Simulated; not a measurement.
# AlN (P6_3mc): G0W0 against the exchange fraction of its start

Wanted: the sensitivity of G0W0 for AlN (P6_3mc) to the exact-exchange fraction.

Method: G0W0 on a series of starts, plane waves, PAW.

The database entry behind the starting cell differs from later determinations by our own check (inner coordinate u about 0.002 short), so it need not match the best structure at ambient conditions.

## Step 1: The starting structure

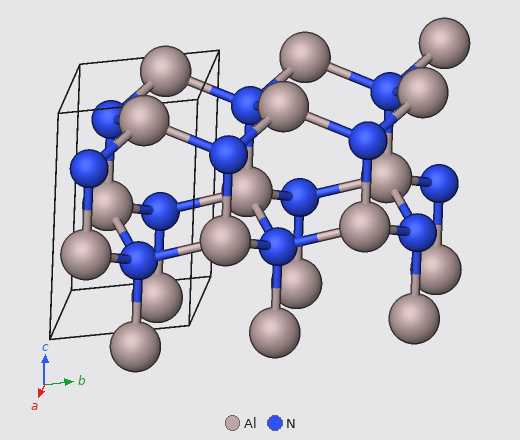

The starting structure, seen slightly off an axis (aluminium light grey, nitrogen blue). 2×3×1 cells are drawn. Some periodic images of atoms are drawn too.

The cell and positions come from the Crystallography Open Database and are kept as given unless a step says otherwise.

## Step 2: Start PBE

G0W0 replaces the xc potential by the self-energy, built once from these orbitals. Only a window of levels is corrected, while the sums run over the empty bands that the input names. This step takes PAW set soft_1 files.

This step: G0W0 on PBE, plane waves, PAW; PAW set soft_1.

File input.yaml:

```yaml
crystal:
  lattice:
    - [3.113, 0.0, 0.0]
    - [-1.5565, 2.695937082, 0.0]
    - [0.0, 0.0, 4.981]
  atoms:
    - { symbol: Al, position: [0.3333333333, 0.6666666667, 0.0] }
    - { symbol: Al, position: [0.6666666667, 0.3333333333, 0.5] }
    - { symbol: "N", position: [0.3333333333, 0.6666666667, 0.38] }
    - { symbol: "N", position: [0.6666666667, 0.3333333333, 0.88] }
kpoints:
  mp_grid: { grid: [9, 9, 4] }
hamiltonian:
  xc: pbe
  pseudopotentials: { kind: paw, paw: { folder: soft_1 } }
scf:
  occupations: { method: fixed }
gw:
  n_empty_bands: 174
  ecut_chi: 150.0
  qp_bands: [v2, c2]
  qp_kpoints: band_edges
  screening: { model: contour_deformation }
```

Command:

```
dft run input.yaml --threads 3 --pin off --max-ram 92160MiB --backend cuda --events-out ev --progress --plain --runs-dir out --devices 1 --max-vram 13GiB
```

Numbers of over 12 decimals in the logs are rounded to 6 here.

What it wrote:

```text
GPUs: using 1 of 1 available (devices: 1).
Engine: dft, x86_64-unknown-linux-gnu
Pseudopotentials: kind: paw
Pseudopotential: Al, paw, valence charge 3, recommended cutoff 420 eV (normal), soft_1/Al.paw
Pseudopotential: N, paw, valence charge 5, recommended cutoff 420 eV (normal), soft_1/N.paw
Functional definition: PBE
  parameter kappa = 0.804
  parameter beta = 0.066725
  exchange = pbe_x(kappa = kappa, mu = beta*pi^2/3)
  correlation = pbe_c(beta = beta)
device memory: the entry about to start is reckoned to put 0.7 GiB on a device that reports 30.5 GiB free (of which the cap on the GPU budget leaves the run 13.0 GiB)
GPU FFT provider: cuFFT
GPU libraries: cuBLAS 13.8.2, cuFFT 12.4.0, cuSOLVER 12.3.4
Crystal: 4 atoms, lattice volume = 41.803 Å³
Basis set: ecut = 420 eV, 809 PW (Γ)
Bands: 12, of which v1, the nominal top of the filled ones, is band 8 counted from 1 (7 counted from 0)
Symmetry: 12 space group operations
Space group: P63mc (ITA 186), of the structure as read, at distance tolerance 3.5e-5 Å
k-points: 36 of 324 (time reversal used)
Non-local potential: Al, projectors of the file, l = 0: 2, l = 1: 2, l = 2: 1
Non-local potential: N, projectors of the file, l = 0: 2, l = 1: 2, l = 2: 1
PAW form: soft (Blöchl's): semilocal exchange-correlation on the pseudo side does not see the compensation charge
PAW one-centre angular grid: Al, 110 points (default); XC on 64 Gauss nodes
PAW one-centre angular grid: N, 110 points (default); XC on 64 Gauss nodes
Initial density: superposition of atomic densities (chi_scale 0.1, normalization cell, long waves kept (reshape's long-wave potential 0.00 eV rms))
Initial wavefunctions: pseudopotential atomic-orbital guess
GPU buffer pool allocated for 20736 grid points (all kernels)
GPU transforms: local potential and band sums: pruned to the plane-wave sphere, on 24×24×36
Functional: x = pbe(κ = 0.804, μ = 0.219515), c = pbe(β = 0.066725)
SCF iter   1: F=—  HF=-1851.407639 eV  |F-HF|=—  |Δ(HF+E_count)|=         —  Δρ=1.39e-1  dr2=9.84e0  ethr=3.10e-3  ⟨swp⟩=4.9  Hψ=2338  notcnv=0  defer=15
preconditioner: auto → none  [insulator: Δε(μ)=5.473 eV  Ē_g=14.252 eV  n_scr=2 (ndim 8)  ℏωp=23.0 eV  f_vac=0.000  ε∞_Penn≈3.6]
SCF iter   2: F=—  HF=-1848.930477 eV  |F-HF|=—  |Δ(HF+E_count)|=    2.48e0  Δρ=7.66e-2  dr2=1.45e0  ethr=3.10e-3  ⟨swp⟩=3.0  Hψ=1294  notcnv=0  defer=65
SCF iter   3: F=—  HF=-1848.522039 eV  |F-HF|=—  |Δ(HF+E_count)|=   4.08e-1  Δρ=2.33e-2  dr2=1.15e-1  ethr=3.10e-3  ⟨swp⟩=2.2  Hψ=1044  notcnv=0  defer=64
SCF iter   4: F=—  HF=-1848.509724 eV  |F-HF|=—  |Δ(HF+E_count)|=   1.23e-2  Δρ=1.37e-3  dr2=3.90e-4  ethr=7.19e-4  ⟨swp⟩=2.0  Hψ=504  notcnv=0  defer=72
SCF iter   5: F=—  HF=-1848.509571 eV  |F-HF|=—  |Δ(HF+E_count)|=   1.53e-4  Δρ=3.69e-4  dr2=1.41e-5  ethr=2.44e-6  ⟨swp⟩=2.1  Hψ=691  notcnv=0  defer=72
SCF iter   6: F=—  HF=-1848.509576 eV  |F-HF|=—  |Δ(HF+E_count)|=   4.59e-6  Δρ=2.99e-5  dr2=2.36e-7  ethr=8.81e-8  ⟨swp⟩=2.0  Hψ=718  notcnv=0  defer=1
SCF iter   7: F=-1848.509576 eV  HF=-1848.509576 eV  |F-HF|=1.90e-9  |Δ(HF+E_count)|=   8.53e-8  Δρ=2.67e-6  dr2=1.62e-9  ethr=6.25e-10  ⟨swp⟩=4.1  Hψ=1990  notcnv=0
SCF 1 converged in 7 iterations: F = -1848.509576 eV  dr2 = 1.62e-9
[...]
device memory: the entry about to start is reckoned to put 0.9 GiB on a device that reports 28.6 GiB free (of which the cap on the GPU budget leaves the run 13.0 GiB)
NSCF: frozen V_eff on 36 k-points, pencils in batches of 32, up to order 48
[...]
device memory: the entry about to start is reckoned to put 3.3 GiB on a device that reports 31.1 GiB free (of which the cap on the GPU budget leaves the run 13.0 GiB)
NSCF: frozen V_eff on 36 k-points
G₀W₀ screening: q 1/36
[... further progress lines ...]
device memory: the entry about to start is reckoned to put 0.3 GiB on a device that reports 30.6 GiB free (of which the cap on the GPU budget leaves the run 13.0 GiB)
NSCF: frozen V_eff on 1 k-points
device memory: the entry about to start is reckoned to put 0.3 GiB on a device that reports 30.6 GiB free (of which the cap on the GPU budget leaves the run 13.0 GiB)
NSCF: frozen V_eff on 1 k-points
SCF converged after 7 iterations
Free energy (F): -1848.509576 eV
Harris-Foulkes:  -1848.509576 eV  (|F-HF|=1.90e-9)
Internal energy: -1848.509576 eV  (E = F + TS)
E sigma→0 (E₀):  -1848.509576 eV
Fermi energy:    7.111767 eV
--- Per-component energies (eV) ---
  E_band       = 30.278274
  E_kinetic    = 313.400487
  E_local      = -420.936205  (includes V_loc(G=0)·N_el)
  E_nonlocal   = 89.113192
  E_hartree    = 155.473365
  E_xc         = -198.150340
  E_vxc        = -214.039096  (∫ρ·V_xc dr)
  E_paw        = -1195.748585  (= ΣΔE_a)
  E_vpaw       = -48.208912  (= ΣTr[D̂ρ^β])
  E_aug_tail   = 0.001782  (compensation charges beyond the density's cutoff)
  E_ewald      = -591.663270
  E_smearing   = -0.000000  (= −TS)
  E_closure    = 0.000000  (closes the sum)
  Σ components = -1848.509576   (vs F -1848.509576, Δ=0.00e0)
--- Band table (eV; the first three rows and the last of 36) ---
  k-point 0: bands = [... 4 lower, 6.2838, 6.9322, 6.9322, 7.1118, 11.3254, 13.7809, 17.7266, 18.2820]
  k-point 1: bands = [... 4 lower, 6.3741, 6.3741, 6.8324, 6.8324, 12.2810, 13.8983, 17.3971, 18.2492]
  k-point 2: bands = [... 4 lower, 6.5984, 6.5984, 6.5984, 6.5984, 13.5794, 13.5794, 17.4641, 17.4641]
  k-point 35: bands = [... 4 lower, 3.2955, 3.2955, 6.3351, 6.3351, 14.5441, 14.5441, 14.9797, 14.9797]
--- G₀W₀: contour deformation, 6 samples at zero and on the imaginary axis and 2 off it, 324 q-points, 174 empty bands' worth ---
  eigenvalues of the whole cell's RPA ε∞ on this k-mesh (on a slab, of 1 + 4πα/V) = 4.1732, 4.1732, 4.3689; static W/v taken at q = 0 is 0.234949
  bands read: the sum over 182 bands ends inside a degenerate multiplet in 1 slot, whose members it reads at an even weight; the widest, k=0: bands 182 to 183 (counted from 1) at 1/2 each
  gw.qp_kpoints: band_edges: 19 of 36 stored k-points solved, in 1 pass; an edge of the gap read off the rows below is read off those points alone
    valence top: of the k-points left out ik 7 came nearest to being solved in a further pass, in band 8 (counted from 1, as in the quasiparticle table): it holds the edge there only if its correction is more favourable than any solved in that band by at least 0.520 eV; those differ by 0.245 eV
    conduction bottom: of the k-points left out ik 25 came nearest to being solved in a further pass, in band 9 (counted from 1, as in the quasiparticle table): it holds the edge there only if its correction is more favourable than any solved in that band by at least 0.896 eV; those differ by 0.428 eV
    ik  band        ε_KS         Σx   Σc(E_QP)       V_xc       Z   E_QP_lin       E_QP  E_QP is
     0     7      6.9322   -21.6852     3.0616   -17.6722  0.7821     5.9726     5.9809  root
     0     8      7.1118   -21.7800     3.0401   -17.8135  0.7817     6.1775     6.1853  root
     0     9     11.3254    -9.8409    -3.8923   -14.4588  0.8172    12.0543    12.0510  root
     0    10     13.7809    -7.9625    -4.4177   -13.2055  0.8238    14.6112    14.6061  root
     1     7      6.8324   -21.6940     3.0993   -17.6285  0.7816     5.8575     5.8662  root
     1     8      6.8324   -21.6940     3.0993   -17.6285  0.7816     5.8575     5.8662  root
     1     9     12.2810   -10.1708    -3.9866   -14.9415  0.8108    13.0693    13.0651  root
     1    10     13.8983    -8.2564    -4.4514   -13.5502  0.8194    14.7461    14.7406  root
     2     7      6.5984   -21.6949     3.1721   -17.5255  0.7805     5.5915     5.6010  root
     2     8      6.5984   -21.6949     3.1721   -17.5255  0.7805     5.5915     5.6010  root
     2     9     13.5794    -9.3927    -4.3775   -14.6354  0.8085    14.4507    14.4446  root
     2    10     13.5794    -9.3927    -4.3775   -14.6354  0.8085    14.4507    14.4446  root
     3     7      6.9052   -21.7473     3.0817   -17.7104  0.7818     5.9416     5.9500  root
     3     8      7.0423   -21.7785     3.0606   -17.7829  0.7814     6.0992     6.1072  root
[...]
33    10     15.4783    -7.6654    -4.8736   -13.4154  0.7930    16.3633    16.3547  root
    35     7      6.3351   -21.7318     3.2373   -17.4713  0.7787     5.3014     5.3119  root
    35     8      6.3351   -21.7318     3.2373   -17.4713  0.7787     5.3014     5.3119  root
    35     9     14.5441    -6.8473    -4.6195   -12.2058  0.8053    15.2884    15.2830  root
    35    10     14.5441    -6.8473    -4.6195   -12.2058  0.8053    15.2884    15.2830  root
```

Elapsed: 32 s, on 1 × NVIDIA H100 80GB HBM3 (shared by 6 runs) with 3 threads of AMD EPYC 7R13 (Zen 3), shared host; peak memory 1.3 GiB; 54 s of CPU time.

This step gave:

* bands summed: 182
* RPA ε∞ on this mesh (eigenvalues): 4.173, 4.173, 4.369
* plane waves in the screening matrix: 159
* q-points in the mesh: 324
* G0W0 gap on the mesh: 5.866 eV
* k of the valence top: 0, 0, 0
* k of the conduction bottom: 0, 0, 0
* starting gap on the mesh: 4.214 eV
* Z at the valence top: 0.7817
* Z at the conduction bottom: 0.8172
* least direct G0W0 gap on the computed points: 5.866 eV

The gap on the mesh goes from 4.21 eV to 5.87 eV, a correction of +1.65 eV. Between the two edge states, bare exchange in place of the xc potential would open the gap by 8.58 eV, and correlation takes back 6.93 eV.

## Step 3: Start PBE with 5 % screened exact exchange

The share of exact exchange in the start is moved, to follow start and result together. These starts are built on PBE, whatever the semilocal base run was.

This step: G0W0 on PBE, screened, (fraction 0.05, omega 0.2078 1/A), plane waves, PAW; PAW set soft_1.

input.yaml: that of step 2 with these lines changed.

```diff
@@ -13,3 +13,6 @@
 hamiltonian:
-  xc: pbe
+  xc:
+    exchange: pbe
+    correlation: pbe
+    exx: { coeff: 0.05, omega: 0.2078 }
   pseudopotentials: { kind: paw, paw: { folder: soft_1 } }
```

What it wrote:

```text
GPUs: using 1 of 1 available (devices: 1).
[...]
davidson cushion auto → on  (no smearing: the cushion is to keep the highest requested band from converging to the state above it; pin scf.eigensolver.cushion to override)
[...]
GPU FFT provider: cuFFT
GPU libraries: cuBLAS 13.8.2, cuFFT 12.4.0, cuSOLVER 12.3.4
Crystal: 4 atoms, lattice volume = 41.803 Å³
Basis set: ecut = 420 eV, 809 PW (Γ)
Bands: 12, of which v1, the nominal top of the filled ones, is band 8 counted from 1 (7 counted from 0)
Symmetry: 12 space group operations
[...]
k-points: 36 of 324 (time reversal used)
[...]
GPU buffer pool allocated for 20736 grid points (all kernels)
[...]
SCF iter   1: F=—  HF=-1851.403173 eV  |F-HF|=—  |Δ(HF+E_count)|=         —  Δρ=1.39e-1  dr2=9.86e0  ethr=1.00e-1  ⟨swp⟩=4.4  Hψ=1692  notcnv=0
[...]
0     7      6.7495   -21.6886     2.9991   -17.8409  0.7879     5.8947     5.9009  root
     0     8      6.9322   -21.7827     2.9789   -17.9778  0.7875     6.1004     6.1062  root
     0     9     11.4122    -9.7547    -3.8714   -14.3194  0.8221    12.1084    12.1055  root
     0    10     13.8930    -7.9171    -4.3685   -13.0629  0.8285    14.6747    14.6704  root
     1     7      6.6475   -21.6962     3.0347   -17.7993  0.7874     5.7789     5.7854  root
     1     8      6.6475   -21.6962     3.0347   -17.7993  0.7874     5.7789     5.7854  root
     1     9     12.3748   -10.0674    -3.9637   -14.7771  0.8160    13.1244    13.1207  root
     1    10     14.0130    -8.2014    -4.4011   -13.3942  0.8243    14.8093    14.8047  root
[...]
35     7      6.1403   -21.7333     3.1668   -17.6531  0.7846     5.2190     5.2268  root
    35     8      6.1403   -21.7333     3.1668   -17.6531  0.7846     5.2190     5.2268  root
    35     9     14.6568    -6.7749    -4.5622   -12.0232  0.8107    15.3472    15.3429  root
    35    10     14.6568    -6.7749    -4.5622   -12.0232  0.8107    15.3472    15.3429  root
[key lines of the parts left out:]
Free energy (F): -1848.685193 eV
Fermi energy:    6.932162 eV
```

Run time: 51 s. Hardware: 1 × NVIDIA H100 80GB HBM3 (shared by 6 runs) with 3 threads; peak memory 1.7 GiB.

Numbers from this step:

| Quantity | Value |
| --- | --- |
| bands summed | 182 |
| RPA ε∞ on this mesh (eigenvalues) | 4.028, 4.028, 4.208 |
| plane waves in the screening matrix | 159 |
| q-points in the mesh | 324 |
| G0W0 gap on the mesh | 5.999 eV |
| k of the valence top | 0, 0, 0 |
| k of the conduction bottom | 0, 0, 0 |
| starting gap on the mesh | 4.480 eV |
| Z at the valence top | 0.7875 |
| Z at the conduction bottom | 0.8221 |
| least direct G0W0 gap on the computed points | 5.999 eV |

Against the run with 9×9×4 mesh, 174 empty bands, screening to 150 eV, PAW set soft_1 files on PBE, the gap moves by +0.13 eV, while the start moved by +0.27 eV.

## Step 4: Start PBE with 10 % screened exact exchange

This step: G0W0 on PBE, screened, (fraction 0.1, omega 0.2078 1/A), plane waves, PAW; PAW set soft_1.

input.yaml: that of step 3 with these lines changed.

```diff
@@ -16,3 +16,3 @@
     correlation: pbe
-    exx: { coeff: 0.05, omega: 0.2078 }
+    exx: { coeff: 0.1, omega: 0.2078 }
   pseudopotentials: { kind: paw, paw: { folder: soft_1 } }
```

What it wrote:

```text
GPUs: using 1 of 1 available (devices: 1).
[...]
GPU FFT provider: cuFFT
GPU libraries: cuBLAS 13.8.2, cuFFT 12.4.0, cuSOLVER 12.3.4
Crystal: 4 atoms, lattice volume = 41.803 Å³
Basis set: ecut = 420 eV, 809 PW (Γ)
Bands: 12, of which v1, the nominal top of the filled ones, is band 8 counted from 1 (7 counted from 0)
Symmetry: 12 space group operations
[...]
k-points: 36 of 324 (time reversal used)
[...]
1     9     12.4698    -9.9670    -3.9397   -14.6125  0.8210    13.1787    13.1756  root
     1    10     14.1282    -8.1476    -4.3516   -13.2389  0.8290    14.8717    14.8679  root
[...]
35     7      5.9436   -21.7349     3.0982   -17.8374  0.7902     5.1389     5.1444  root
    35     8      5.9436   -21.7349     3.0982   -17.8374  0.7902     5.1389     5.1444  root
    35     9     14.7690    -6.7043    -4.5062   -11.8431  0.8160    15.4051    15.4016  root
    35    10     14.7690    -6.7043    -4.5062   -11.8431  0.8160    15.4051    15.4016  root
[key lines of the parts left out:]
Free energy (F): -1848.866025 eV
Fermi energy:    6.750429 eV
```

It took 63 s on 1 × NVIDIA H100 80GB HBM3 (shared by 6 runs) with 3 threads; peak memory 1.7 GiB.

This step gave:

```yaml
bands_summed: 182
rpa_eps_infinity_on_this_mesh_eigenvalues: 3.893, 3.893, 4.060
plane_waves_in_the_screening_matrix: 159
g0w0_gap_on_the_mesh: 6.130 eV
k_of_the_valence_top: 0, 0, 0
k_of_the_conduction_bottom: 0, 0, 0
starting_gap_on_the_mesh: 4.750 eV
least_direct_g0w0_gap_on_the_computed_points: 6.130 eV
```

Against the run with 9×9×4 mesh, 174 empty bands, screening to 150 eV, PAW set soft_1 files on PBE with 5 % screened exact exchange, the gap moves by +0.13 eV, while the start moved by +0.27 eV.

## Step 5: Start PBE with 35 % screened exact exchange

This step: G0W0 on PBE, screened, (fraction 0.35, omega 0.2078 1/A), plane waves, PAW; PAW set soft_1.

input.yaml: that of step 4 with these lines changed.

```diff
@@ -16,3 +16,3 @@
     correlation: pbe
-    exx: { coeff: 0.1, omega: 0.2078 }
+    exx: { coeff: 0.35, omega: 0.2078 }
   pseudopotentials: { kind: paw, paw: { folder: soft_1 } }
```

What it wrote:

```text
GPUs: using 1 of 1 available (devices: 1).
[...]
GPU FFT provider: cuFFT
GPU libraries: cuBLAS 13.8.2, cuFFT 12.4.0, cuSOLVER 12.3.4
Crystal: 4 atoms, lattice volume = 41.803 Å³
Basis set: ecut = 420 eV, 809 PW (Γ)
Bands: 12, of which v1, the nominal top of the filled ones, is band 8 counted from 1 (7 counted from 0)
Symmetry: 12 space group operations
[...]
k-points: 36 of 324 (time reversal used)
[...]
1     9     12.9604    -9.5048    -3.8082   -13.7924  0.8430    13.4410    13.4399  root
     1    10     14.7096    -7.8966    -4.1155   -12.4742  0.8499    15.1729    15.1717  root
[...]
35     7      4.9346   -21.7419     2.7824   -18.7950  0.8156     4.7700     4.7702  root
    35     8      4.9346   -21.7419     2.7824   -18.7950  0.8156     4.7700     4.7702  root
    35     9     15.3214    -6.3761    -4.2445   -10.9814  0.8393    15.6830    15.6822  root
    35    10     15.3214    -6.3761    -4.2445   -10.9814  0.8393    15.6830    15.6822  root
[key lines of the parts left out:]
Free energy (F): -1849.843259 eV
Fermi energy:    5.813211 eV
```

Wall time 94 s (1 × NVIDIA H100 80GB HBM3 (shared by 6 runs) with 3 threads); peak memory 1.7 GiB.

Numbers from this step:

```yaml
bands_summed: 182
rpa_eps_infinity_on_this_mesh_eigenvalues: 3.356, 3.356, 3.473
plane_waves_in_the_screening_matrix: 159
g0w0_gap_on_the_mesh: 6.746 eV
k_of_the_valence_top: 0, 0, 0
k_of_the_conduction_bottom: 0, 0, 0
starting_gap_on_the_mesh: 6.149 eV
least_direct_g0w0_gap_on_the_computed_points: 6.746 eV
```

Against the run with 9×9×4 mesh, 174 empty bands, screening to 150 eV, PAW set soft_1 files on PBE with 10 % screened exact exchange, the gap moves by +0.62 eV, while the start moved by +1.40 eV.

(Continued in part 2 of 2.)

[Paths, hosts, dates, memory and timing lines, banners, echoed tables and standing remarks are left out of the program output.]

[Logs are printed without paths, hosts, clocks, repeated set-up lines and the standing remarks that a program may print on its own settings, such as how far it seeks lower states.]

[Runs of the session that timed out or met a known fault of the program may be left out.]

[Cells called generated may have been cut or substituted from an entry of the Crystallography Open Database or the Materials Project.]

[Hosts, paths, dates, database ids (printed as entryN), source tags and the programs' standing remarks are cut or masked in the printed files.]
